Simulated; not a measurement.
GaAs: single-point calculation

GaAs (2 atoms in the cell), computed with DFT, LDA, dispersion d4, plane waves, PAW, no spin polarisation.

The structure derives from a Materials Project entry. Figures and captions count atoms from 1; the log counts them from 0 in places.

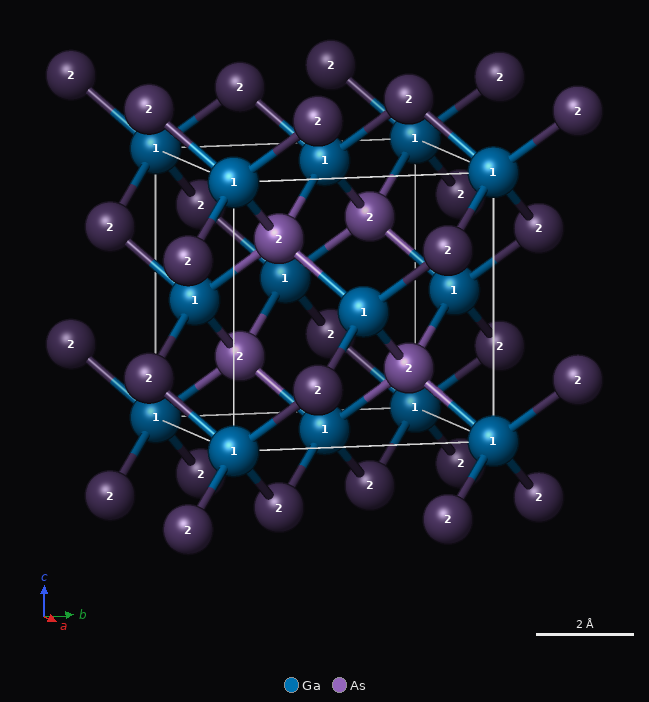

Figure 1. The structure as given in the input (ball-and-stick view of the cell 4 times as large as that of the calculation, set on its symmetry axes, seen slightly off an axis; neighbours outside the cell are drawn fainter; atoms are numbered from 1 in the order of the input).

Summary:

- outcome: converged
- space group (tolerance 0.01 Å): F-43m (216)
- electrons treated: 28
- free energy: −8482.1602 eV
- Fermi energy: 8.482 eV
- gap on the k-point mesh: 0.49 eV
- pressure: −3.15 GPa
- largest force (length of the vector): under 0.001 eV/Å
- hardware: 8 threads of Intel Xeon @ 2.50GHz (Skylake/Cascade Lake), 189 GiB of memory available, shared host
- wall time: 4.2 s (CPU time 19 s)
- peak memory: 0.48 GiB

Notes:

Settings chosen away from the usual ones: hamiltonian.dispersion set to d4; scf.algorithm set to direct_min. Notes on the run: the dispersion correction has no parameters fitted for this combination and takes those fitted for PBE.

Input:
```yaml
crystal:
  lattice:
    - [0.0, 2.8016907959, 2.8016907959]
    - [2.8016907959, 0.0, 2.8016907959]
    - [2.8016907959, 2.8016907959, 0.0]
  atoms:
    - { symbol: Ga, position: [0.0, 0.0, 0.0] }
    - { symbol: As, position: [0.75, 0.75, 0.75] }
basis:
  ecutwfc: 420
kpoints:
  mp_grid: { grid: [12, 12, 12] }
hamiltonian:
  xc: lda
  dispersion: d4
scf:
  occupations: { method: gaussian, width: 0.02 }
  algorithm: direct_min
output:
  forces: true
  eigenvalues: true
  stress: true
```

Launched with:
```bash
dft run input.yaml --threads 8 --pin off --max-ram 20480MiB --backend cpu --events-out ev --progress --plain --runs-dir out
```

What the program printed:
```
Warning: the engine holds no damping parameters fitted to this dispersion correction and functional, so the run takes those fitted to pbe (hamiltonian.dispersion, under Limitations)
Engine: dft, x86_64-unknown-linux-gnu
Pseudopotentials: kind: paw
Pseudopotential: Ga, paw, valence charge 13, recommended cutoff 420 eV (normal), Ga.paw
Pseudopotential: As, paw, valence charge 15, recommended cutoff 420 eV (normal), As.paw
Functional definition: SPW92
  exchange = slater_x
  correlation = pw_c
Crystal: 2 atoms, lattice volume = 43.984 Å³
Basis set: ecut = 420 eV, 869 PW (Γ)
Bands: 18, of which v1, the nominal top of the filled ones, is band 14 counted from 1 (13 counted from 0)
Symmetry: 24 space group operations
Space group: F-43m (ITA 216), of the structure as read, at distance tolerance 3.5e-5 Å
k-points: 72 of 1728 (time reversal used)
Non-local potential: Ga, projectors of the file, l = 0: 2, l = 1: 2, l = 2: 3, l = 3: 1
Non-local potential: As, projectors of the file, l = 0: 2, l = 1: 2, l = 2: 3, l = 3: 1
PAW form: soft (Blöchl's): semilocal exchange-correlation on the pseudo side does not see the compensation charge
PAW frozen core: Ga, regenerated for the run's functional, and the local potential with it (the file was generated under x = pbe(κ = 0.804, μ = 0.2195149727645171), c = pbe(β = 0.06672455060314922))
PAW frozen core: As, regenerated for the run's functional, and the local potential with it (the file was generated under x = pbe(κ = 0.804, μ = 0.2195149727645171), c = pbe(β = 0.06672455060314922))
PAW one-centre angular grid: Ga, 590 points (default); XC on 64 Gauss nodes
PAW one-centre angular grid: As, 590 points (default); XC on 64 Gauss nodes
Initial density: superposition of atomic densities (neutral atoms: chi_scale 0, normalization atom), corrected by the library's trained network
Initial wavefunctions: pseudopotential atomic-orbital guess
Functional: x = slater, c = lda
SCF iter   1: F=—  HF=-8482.162451 eV  |F-HF|=—  |Δ(HF+E_count)|=         —  Δρ=5.49e-3  dr2=7.79e-3  ethr=1.77e-3  ⟨swp⟩=6.4  Hψ=5522  notcnv=0
preconditioner: auto → none  [insulator: Δε(μ)=0.459 eV  Ē_g=15.597 eV  σ=0.020 eV  W_gap=1.00  n_scr=14 (ndim 8)  ℏωp=23.8 eV  f_vac=0.078  D(μ)=0.00/eV (n_scr^D=0)  ε∞_Penn≈3.3]
iter 2 solved again at ethr=2.03e-6 eV; its pass at ethr=2.78e-5 eV (dr2=5.68e-4 eV) is discarded
SCF iter   2: F=—  HF=-8482.161145 eV  |F-HF|=—  |Δ(HF+E_count)|=   1.31e-3  Δρ=1.37e-3  dr2=5.66e-4  ethr=2.03e-6  ⟨swp⟩=2.0  Hψ=6206  notcnv=0  defer=1
SCF iter   3: F=—  HF=-8482.160180 eV  |F-HF|=—  |Δ(HF+E_count)|=   9.65e-4  Δρ=3.63e-4  dr2=3.75e-5  ethr=2.02e-6  ⟨swp⟩=3.2  Hψ=3330  notcnv=0  defer=3
SCF iter   4: F=—  HF=-8482.160157 eV  |F-HF|=—  |Δ(HF+E_count)|=   2.22e-5  Δρ=2.65e-5  dr2=5.44e-7  ethr=1.34e-7  ⟨swp⟩=2.8  Hψ=2410  notcnv=0
SCF iter   5: F=-8482.160157 eV  HF=-8482.160157 eV  |F-HF|=2.64e-8  |Δ(HF+E_count)|=   1.20e-7  Δρ=4.35e-6  dr2=3.97e-9  ethr=1.94e-9  ⟨swp⟩=4.0  Hψ=3425  notcnv=0
SCF 1 converged in 5 iterations: F = -8482.160157 eV  dr2 = 3.97e-9
  Residual-converged pass: ⟨swp⟩=3.2  Hψ=3193  notcnv=0  max |occ|·‖R‖ = 6.5e-6 eV (tolerance 6.7e-6 eV)  dr2=3.84e-9  dr2_onsite=2.98e-8  max |Δocc| = 2.3e-70
  greatest PAW one-centre occupation: 0.999 electrons in one spin orbital (limit 2), on the As atom at site 1 (counted from 0), in its partial waves of l = 2
```

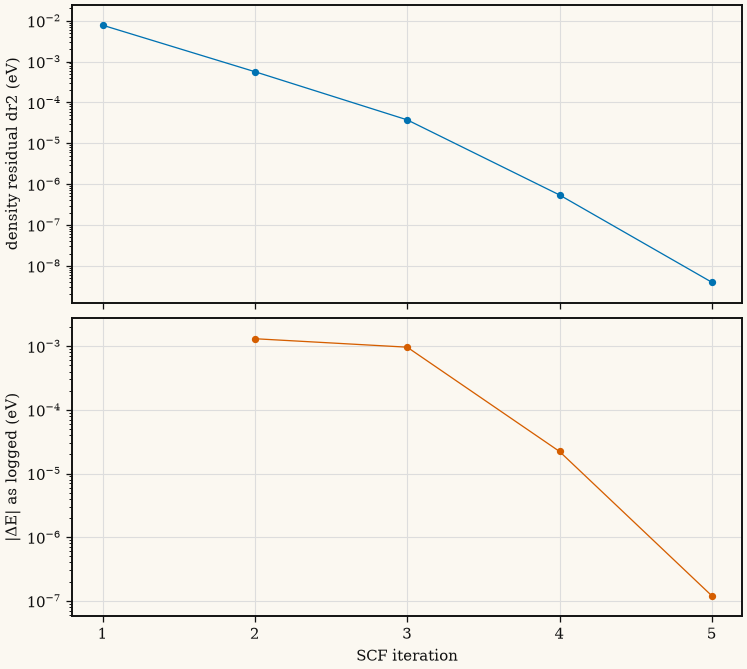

Figure 2. Convergence of the self-consistent field: density residual dr2 and size of the energy change against the SCF iteration. The residual falls at every step.

```
SCF converged after 5 iterations
Stability not checked: this state was not tested for a lower state beside it, because a direct minimisation reached the state, and no test of it is asked (direct_minimisation; see scf.lower_state_search)
Free energy (F): -8482.160157 eV
Harris-Foulkes:  -8482.160157 eV  (|F-HF|=2.64e-8)
Internal energy: -8482.160157 eV  (E = F + TS)
E sigma→0 (E₀):  -8482.160157 eV
Fermi energy:    8.481526 eV
--- Per-component energies (eV) ---
  E_band       = -315.036879
  E_kinetic    = 220.937149
  E_local      = -3887.745437  (includes V_loc(G=0)·N_el)
  E_nonlocal   = -238.592111
  E_hartree    = 1958.219883
  E_xc         = -148.328376
  E_vxc        = -138.914328  (∫ρ·V_xc dr)
  E_paw        = -3666.629893  (= ΣΔE_a)
  E_vpaw       = -187.160566  (= ΣTr[D̂ρ^β])
  E_aug_tail   = -0.000107  (compensation charges beyond the density's cutoff)
  E_ewald      = -2722.962382
  E_disp       = -0.862594  (pairwise vdW)
  E_core_change = 3.803710  (= ΣΔE_core)
  E_smearing   = -0.000000  (= −TS)
  E_closure    = -0.000000  (closes the sum)
  Σ components = -8482.160157   (vs F -8482.160157, Δ=0.00e0)
--- Forces (eV/Å), atoms counted from 1 ---
  atom   1  Ga    -0.00000000     0.00000000    -0.00000000
  atom   2  As     0.00000000     0.00000000    -0.00000000
  max |Σ_I F_I| component: 2.04e-16 eV/Å
--- Stress (GPa, compression-positive) ---
       -3.147073       0.000000      -0.000000
        0.000000      -3.147073       0.000000
       -0.000000       0.000000      -3.147073
  P = ⅓ Tr σ = -3.1471 GPa (-31.471 kbar)
--- Band table (eV; the first three rows and the last of 72) ---
  k-point 0: bands = ["-27.0885", "-27.0885", "-27.0885", "-27.0774", "-27.0774", "-6.7101", "-6.7101", "-6.7101", "-6.6253", "-6.6253", "-4.7399", "8.2380", "8.2380", "8.2380", "8.7242", "11.9334", "11.9334", "11.9334"]
  k-point 1: bands = ["-27.0884", "-27.0884", "-27.0884", "-27.0774", "-27.0774", "-6.7172", "-6.7083", "-6.7083", "-6.6254", "-6.6254", "-4.6549", "6.9846", "8.1187", "8.1187", "9.5834", "12.0872", "12.1085", "12.1085"]
  k-point 2: bands = ["-27.0884", "-27.0882", "-27.0882", "-27.0774", "-27.0774", "-6.7356", "-6.7036", "-6.7036", "-6.6255", "-6.6255", "-4.4074", "5.4494", "7.8399", "7.8399", "9.8334", "12.4977", "12.4977", "12.8979"]
  k-point 71: bands = ["-27.0881", "-27.0877", "-27.0864", "-27.0776", "-27.0767", "-6.8184", "-6.6760", "-6.6624", "-6.6370", "-6.6216", "-2.0660", "1.4370", "4.5555", "4.7463", "12.8914", "12.8993", "13.6262", "14.2068"]
```

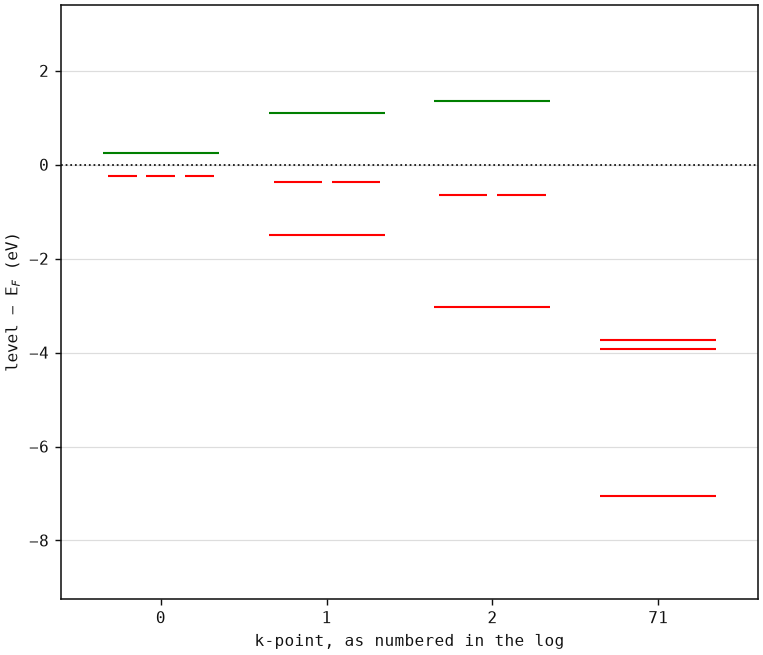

Figure 3. Kohn–Sham levels near the Fermi level (dotted) at the few k-points that the log prints; levels within 0.02 eV of each other stand side by side. Among these points the highest filled and lowest empty levels are 0.49 eV apart, which is the gap on the mesh.
